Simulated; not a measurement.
**C2H5BSi: a spread of methods and bases**

Aim: run C2H5BSi under a spread of inputs, and see what each costs and gives.

Program: an electronic-structure code, Gaussian basis. Level of theory: the settings change from run to run. These are calculated values, not measurements.

**1. The relaxed structure**

The structure was relaxed beforehand with PBE0-D4 in a triple-zeta def2 set.

SMILES `C#CB[SiH3]`, 9 atoms, charge 0, spin multiplicity 1.

Atoms are counted from 1 here; the program's logs count them from 0.

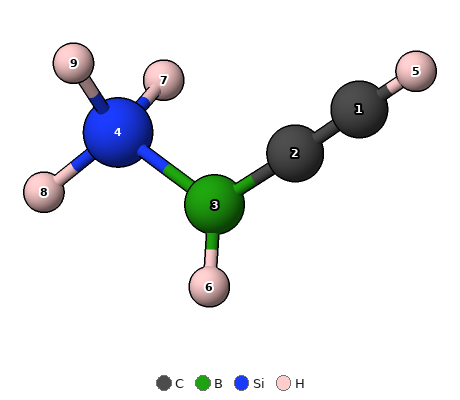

The structure; carbon dark grey, boron green, silicon blue, hydrogen pink; atoms are numbered from 1 in the order of the file.

**2. wB97M-V/STO-3G**

Options: a grid of angular degree 11, high accuracy.

File in.yaml:

```yaml
crystal:
  periodic: [false, false, false]
  atoms:
    - {symbol: C, position_ang: [0.236628, 2.491029, -0.295901]}
    - {symbol: C, position_ang: [0.534261, 1.347959, -0.027283]}
    - {symbol: B, position_ang: [0.852305, -0.078245, 0.291384]}
    - {symbol: Si, position_ang: [-0.571299, -1.481983, 0.015476]}
    - {symbol: H, position_ang: [-0.016692, 3.499628, -0.529574]}
    - {symbol: H, position_ang: [1.940525, -0.344346, 0.708424]}
    - {symbol: H, position_ang: [-1.049211, -1.443575, -1.395495]}
    - {symbol: H, position_ang: [-0.104790, -2.861471, 0.318057]}
    - {symbol: H, position_ang: [-1.733226, -1.175296, 0.897914]}
basis:
  gaussian: {orbitals: STO-3G, final_grid: {core_spheres: 5, valence_spheres: 4, degree: 11}}
hamiltonian: {xc: {name: wB97M-V}}
accuracy: high
output: {forces: true}
```

Started as:

```bash
dft run in.yaml --threads 2 --pin off --events-out ev --progress --plain --max-ram 4352MiB
```

Log (excerpt; [...] marks lines left out):

```text
Functional definition: wB97M-V
  name "wB97M-V"
  cite "Mardirossian & Head-Gordon, J. Chem. Phys. 144, 214110 (2016) doi:10.1063/1.4952647"
  cite "Becke, J. Chem. Phys. 107, 8554 (1997) doi:10.1063/1.475007"
  cite "Vydrov & Van Voorhis, J. Chem. Phys. 133, 244103 (2010) doi:10.1063/1.3521275"
  # Of w^i u^j: cxij and so on, Table III.
[...]
  gx(w, u) = 1 - cx + cx01*u + cx10*w
  gss(w, u) = css00 + css04*u^4 + css10*w + css20*w^2 + css43*w^4*u^3
  gos(w, u) = cos00 + cos10*w + (cos20 + cos21*u)*w^2 + (cos60 + cos61*u)*w^6
[...]
      + integral(e_c_pw_mod_opposite_spin*gos(b97_w_opposite, b97_u_opposite)) + vv10(b, c)
559 factors; integrals over basis functions are off by at most 1.2e-8 eV
222 factors; integrals over basis functions are off by at most 1.5e-9 eV
[...]
mean field -10581.17465436 eV, -388.8509963701 hartree, gradient 6.2e-8 eV, S^2 0.000000; 0 other end points of the search recorded, 0 dependent functions left out
[...]
reference -10581.17465490 eV, -388.8509963898 hartree; 18, 18 occupied and 11, 11 virtual orbitals, 559 factors
Total energy: -10581.17465490 eV, -388.8509963898 hartree
Atom 0 at     0.236628     2.491029    -0.295901 Å, force     0.271564    -0.808410     0.208162 eV/Å
Atom 1 at     0.534261     1.347959    -0.027283 Å, force    -0.131529     0.376666    -0.103331 eV/Å
Atom 2 at     0.852305    -0.078245     0.291384 Å, force    -0.096026    -1.044015     0.126127 eV/Å
Atom 3 at    -0.571299    -1.481983     0.015476 Å, force    -0.223630    -0.106232    -0.000287 eV/Å
Atom 4 at    -0.016692     3.499628    -0.529574 Å, force    -0.150939     0.633502    -0.144637 eV/Å
Atom 5 at     1.940525    -0.344346     0.708424 Å, force    -0.631880     0.152107    -0.245626 eV/Å
Atom 6 at    -1.049211    -1.443575    -1.395495 Å, force     0.374843    -0.051392     1.154751 eV/Å
Atom 7 at    -0.104790    -2.861471     0.318057 Å, force    -0.352525     1.130054    -0.250377 eV/Å
Atom 8 at    -1.733226    -1.175296     0.897914 Å, force     0.940123    -0.282280    -0.744782 eV/Å
Dipole moment:    -0.035945     0.153996    -0.036668 e Å
```

It took 16 s on 2 threads of Arm Neoverse V2, shared host.

Largest force 1.232 eV/Å, dipole 0.78 D.

**3. PBE/cc-pVTZ-DK**

Options: unrestricted orbitals, atoms shaken by 0.15 Å, D3(BJ) dispersion.

File in.yaml:

```yaml
crystal:
  periodic: [false, false, false]
  atoms:
    - {symbol: C, position_ang: [0.139149, 2.315108, -0.332142]}
    - {symbol: C, position_ang: [0.592048, 1.327485, -0.014727]}
    - {symbol: B, position_ang: [0.844413, -0.094331, 0.049589]}
    - {symbol: Si, position_ang: [-0.700130, -1.534212, 0.233715]}
    - {symbol: H, position_ang: [-0.224347, 3.493073, -0.332838]}
    - {symbol: H, position_ang: [1.908186, -0.422311, 0.815655]}
    - {symbol: H, position_ang: [-1.030026, -1.481610, -1.495479]}
    - {symbol: H, position_ang: [0.278188, -2.817638, 0.392348]}
    - {symbol: H, position_ang: [-1.828596, -1.110267, 0.839789]}
basis:
  gaussian: {orbitals: cc-pVTZ-DK}
magnetization: {spin_polarized: true, initial_magnetization: 0}
hamiltonian: {xc: {name: PBE}, dispersion: d3bj}
output: {forces: true}
```

The command is unchanged.

Log (excerpt; [...] marks lines left out):

```text
Functional definition: PBE
  name "PBE"
  cite "Perdew, Burke & Ernzerhof, Phys. Rev. Lett. 77, 3865 (1996) doi:10.1103/PhysRevLett.77.3865"
  parent pbe
[...]
1112 factors; their error is unknown
[...]
mean field -10714.41214554 eV, -393.7473838593 hartree, gradient 2.1e-5 eV, S^2 0.000000; 0 other end points of the search recorded, 0 dependent functions left out
[...]
reference -10714.41218804 eV, -393.7473854210 hartree; 18, 18 occupied and 176, 176 virtual orbitals, 1112 factors
Total energy: -10714.59070600 eV, -393.7539458352 hartree
Relativity: scalar
Atom 0 at     0.139149     2.315108    -0.332142 Å, force    -5.576934    14.678904    -2.258329 eV/Å
Atom 1 at     0.592048     1.327485    -0.014727 Å, force     3.719533    -9.158737     1.448833 eV/Å
Atom 2 at     0.844413    -0.094331     0.049589 Å, force     1.040370    -2.257225     3.973401 eV/Å
Atom 3 at    -0.700130    -1.534212     0.233715 Å, force     5.161334    -0.775054    -5.320938 eV/Å
Atom 4 at    -0.224347     3.493073    -0.332838 Å, force     1.147758    -3.770478    -0.354475 eV/Å
Atom 5 at     1.908186    -0.422311     0.815655 Å, force    -1.193461     0.238647    -1.853719 eV/Å
Atom 6 at    -1.030026    -1.481610    -1.495479 Å, force     0.103955    -0.388125     2.156994 eV/Å
Atom 7 at     0.278188    -2.817638     0.392348 Å, force    -1.659215     0.830966     0.324212 eV/Å
Atom 8 at    -1.828596    -1.110267     0.839789 Å, force    -2.743341     0.601101     1.884021 eV/Å
Dipole moment:    -0.177510     0.246449     0.105369 e Å
```

Wall time 3.6 s (2 threads of Arm Neoverse V2, shared host); peak memory 0.25 GiB.

Largest force 15.864 eV/Å, dipole 1.54 D, ⟨S²⟩ 0.000.

**4. wB97X/def2-SVP**

Options: multiplicity 3, a point charge of 1.00 e beside it, relativity set to scalar, high accuracy.

File in.yaml:

```yaml
crystal:
  periodic: [false, false, false]
  atoms:
    - {symbol: C, position_ang: [0.236628, 2.491029, -0.295901]}
    - {symbol: C, position_ang: [0.534261, 1.347959, -0.027283]}
    - {symbol: B, position_ang: [0.852305, -0.078245, 0.291384]}
    - {symbol: Si, position_ang: [-0.571299, -1.481983, 0.015476]}
    - {symbol: H, position_ang: [-0.016692, 3.499628, -0.529574]}
    - {symbol: H, position_ang: [1.940525, -0.344346, 0.708424]}
    - {symbol: H, position_ang: [-1.049211, -1.443575, -1.395495]}
    - {symbol: H, position_ang: [-0.104790, -2.861471, 0.318057]}
    - {symbol: H, position_ang: [-1.733226, -1.175296, 0.897914]}
basis:
  gaussian: {orbitals: def2-SVP, point_charges: [{charge: 1.00, position_ang: [6.870, 0.684, -0.875]}]}
magnetization: {spin_polarized: true, initial_magnetization: 2}
hamiltonian: {xc: {name: wB97X}, pseudopotentials: {relativity: scalar}}
accuracy: high
```

Same command.

Log (excerpt; [...] marks lines left out):

```text
Functional definition: wB97X
  name "wB97X"
  cite "Chai & Head-Gordon, J. Chem. Phys. 128, 084106 (2008) doi:10.1063/1.2834918"
  cite "Becke, J. Chem. Phys. 107, 8554 (1997) doi:10.1063/1.475007"
[...]
  # The coefficients of nought are those of the uniform gas.
[...]
      + exact_x_lr(omega)
[...]
      + integral(e_c_pw_opposite_spin*poly(b97_u_opposite, 1, cos1, cos2, cos3, cos4))
1892 factors; integrals over basis functions are off by at most 9.0e-9 eV
385 factors; integrals over basis functions are off by at most 1.8e-9 eV
[...]
mean field -10713.83846511 eV, -393.7263014922 hartree, gradient 9.4e-8 eV, S^2 2.043683; 4 other end points of the search recorded, 0 dependent functions left out
reference -10713.83846215 eV, -393.7263013836 hartree; 19, 17 occupied and 66, 68 virtual orbitals, 1892 factors
Total energy: -10713.83846215 eV, -393.7263013836 hartree
Relativity: scalar
```

It took 30 s on 2 threads of Arm Neoverse V2, shared host; peak memory 0.77 GiB.

⟨S²⟩ 2.044.

**5. rPW86-PBE/aug-cc-pVDZ**

Options: charge -1, multiplicity 2, atoms shaken by 0.08 Å, density fitting with cc-pVTZ-jkfit, a point charge of 2.00 e beside it, rVV10 dispersion.

File in.yaml:

```yaml
crystal:
  periodic: [false, false, false]
  atoms:
    - {symbol: C, position_ang: [0.235229, 2.588559, -0.179080]}
    - {symbol: C, position_ang: [0.452685, 1.354143, -0.102568]}
    - {symbol: B, position_ang: [0.923214, 0.070133, 0.160383]}
    - {symbol: Si, position_ang: [-0.628826, -1.622460, 0.041080]}
    - {symbol: H, position_ang: [0.111963, 3.600335, -0.484618]}
    - {symbol: H, position_ang: [1.970335, -0.431872, 0.667187]}
    - {symbol: H, position_ang: [-1.006511, -1.583461, -1.435004]}
    - {symbol: H, position_ang: [-0.001755, -2.773765, 0.155802]}
    - {symbol: H, position_ang: [-1.805308, -1.093453, 0.961782]}
basis:
  gaussian: {orbitals: aug-cc-pVDZ, fitting: {mean_field: cc-pVTZ-jkfit}, point_charges: [{charge: 2.00, position_ang: [5.105, 0.991, -0.901]}]}
total_charge: -1
magnetization: {spin_polarized: true, initial_magnetization: 1}
hamiltonian: {xc: {name: rPW86-PBE}, dispersion: rvv10}
output: {forces: true}
```

Launched as before.

Log (excerpt; [...] marks lines left out):

```text
Functional definition: rPW86-PBE+rVV10
  name "rPW86-PBE+rVV10"
  cite "Murray, Lee & Langreth, J. Chem. Theory Comput. 5, 2754 (2009) doi:10.1021/ct900365q"
  cite "Perdew, Burke & Ernzerhof, Phys. Rev. Lett. 77, 3865 (1996) doi:10.1103/PhysRevLett.77.3865"
  cite "Vydrov & Van Voorhis, J. Chem. Phys. 133, 244103 (2010) doi:10.1063/1.3521275"
  cite "Sabatini, Gorni & de Gironcoli, Phys. Rev. B 87, 041108(R) (2013) doi:10.1103/PhysRevB.87.041108"
  parent "pbe"
[...]
508 factors; integrals over basis functions are off by at most 2.8e-1 eV
[...]
mean field -10731.78539831 eV, -394.3858391225 hartree, gradient 2.2e-5 eV, S^2 0.756866; 1 other end points of the search recorded, 0 dependent functions left out
[...]
reference -10731.78555804 eV, -394.3858449924 hartree; 19, 18 occupied and 122, 123 virtual orbitals, 508 factors
Total energy: -10731.78555804 eV, -394.3858449924 hartree
Atom 0 at     0.235229     2.588559    -0.179080 Å, force     0.599183    -1.511748     0.248844 eV/Å
Atom 1 at     0.452685     1.354143    -0.102568 Å, force    -1.593850     3.251018    -0.001506 eV/Å
Atom 2 at     0.923214     0.070133     0.160383 Å, force     4.066996    -3.502583    -2.880026 eV/Å
Atom 3 at    -0.628826    -1.622460     0.041080 Å, force    -2.686842     6.124477     0.702389 eV/Å
Atom 4 at     0.111963     3.600335    -0.484618 Å, force    -0.055905     0.762546    -0.014284 eV/Å
Atom 5 at     1.970335    -0.431872     0.667187 Å, force    -1.458858    -0.077821     1.639619 eV/Å
Atom 6 at    -1.006511    -1.583461    -1.435004 Å, force    -0.179396    -0.487328     0.279887 eV/Å
Atom 7 at    -0.001755    -2.773765     0.155802 Å, force     2.269254    -3.874630     0.133603 eV/Å
Atom 8 at    -1.805308    -1.093453     0.961782 Å, force     1.040063    -0.631911    -0.537660 eV/Å
Dipole moment:    -8.672082    -1.598726     1.208556 e Å
```

It took 13 s on 2 threads of Arm Neoverse V2, shared host; peak memory 0.3 GiB.

Largest force 6.725 eV/Å, ⟨S²⟩ 0.757.

**6. revPBE0/def2-SVP**

This run has multiplicity 3, restricted open-shell orbitals, coordinates scaled by 1.25, a grid of angular degree 11, high accuracy.

File in.yaml:

```yaml
crystal:
  periodic: [false, false, false]
  atoms:
    - {symbol: C, position_ang: [0.295785, 3.113786, -0.369876]}
    - {symbol: C, position_ang: [0.667826, 1.684948, -0.034103]}
    - {symbol: B, position_ang: [1.065382, -0.097806, 0.364230]}
    - {symbol: Si, position_ang: [-0.714124, -1.852479, 0.019346]}
    - {symbol: H, position_ang: [-0.020865, 4.374535, -0.661968]}
    - {symbol: H, position_ang: [2.425656, -0.430433, 0.885529]}
    - {symbol: H, position_ang: [-1.311514, -1.804469, -1.744369]}
    - {symbol: H, position_ang: [-0.130988, -3.576839, 0.397571]}
    - {symbol: H, position_ang: [-2.166532, -1.469120, 1.122392]}
basis:
  gaussian: {orbitals: def2-SVP, final_grid: {core_spheres: 5, valence_spheres: 4, degree: 11}}
magnetization: {spin_polarized: false, initial_magnetization: 2}
hamiltonian: {xc: {name: revPBE0}}
accuracy: high
```

Launched as before.

Log (excerpt; [...] marks lines left out):

```text
Functional definition: revPBE0
  name "revPBE0"
  cite "Zhang & Yang, Phys. Rev. Lett. 80, 890 (1998) doi:10.1103/PhysRevLett.80.890"
  cite "Adamo & Barone, J. Chem. Phys. 110, 6158 (1999) doi:10.1063/1.478522"
  cite "Perdew, Burke & Ernzerhof, Phys. Rev. Lett. 77, 3865 (1996) doi:10.1103/PhysRevLett.77.3865"
[...]
1832 factors; integrals over basis functions are off by at most 8.1e-9 eV
[...]
mean field -10689.13903310 eV, -392.8186141079 hartree, gradient 1.9e-8 eV, S^2 2.000000; 4 other end points of the search recorded, 0 dependent functions left out
reference -10689.13903732 eV, -392.8186142629 hartree; 19, 17 occupied and 66, 68 virtual orbitals, 1832 factors
Total energy: -10689.13903732 eV, -392.8186142629 hartree
```

It took 6.5 s on 2 threads of Arm Neoverse V2, shared host; peak memory 0.32 GiB.

(Part 1 of 2 ends here.)
